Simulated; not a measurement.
# BaZn₅ seen along its three axes

BaZn₅ in the orthorhombic space group Cmcm; a = 10.627 Å, b = 8.235 Å and c = 5.229 Å. This is the relaxed structure, by PBEsol.

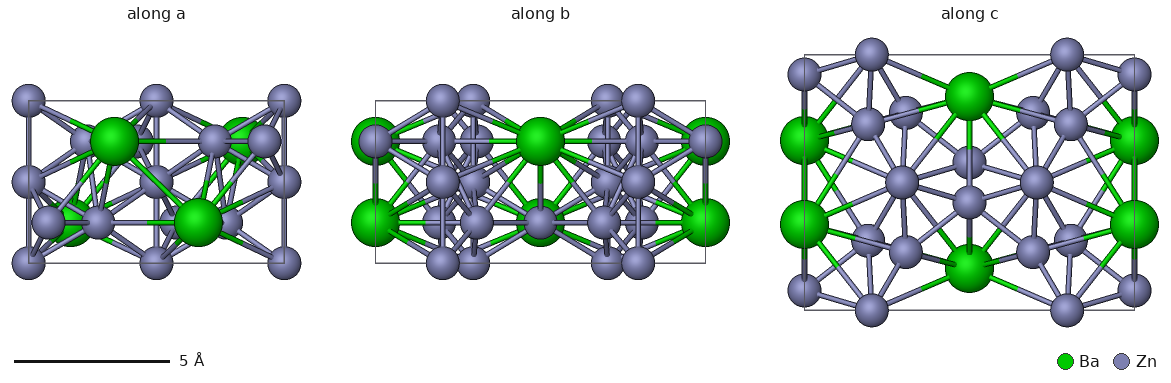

All three outlines are rectangles: b and c (8.23 by 5.23 Å) down a, a and c (10.63 by 5.23 Å) down b and a and b (10.63 by 8.23 Å) down c.

Atoms that lie behind one another merge in such a view: the 38 balls drawn show at 21 places down a, 26 places down b and 26 places down c.

The structure is taken as given: this run doesn't tell whether it is the form that the compound takes at room conditions.

Run time: 65 s on 4 threads of Intel Xeon 6975P-C (Granite Rapids), shared host (cell relaxation, PBEsol, BaZn5, 12 atoms, k-mesh 6×6×7, cutoff 420 eV).
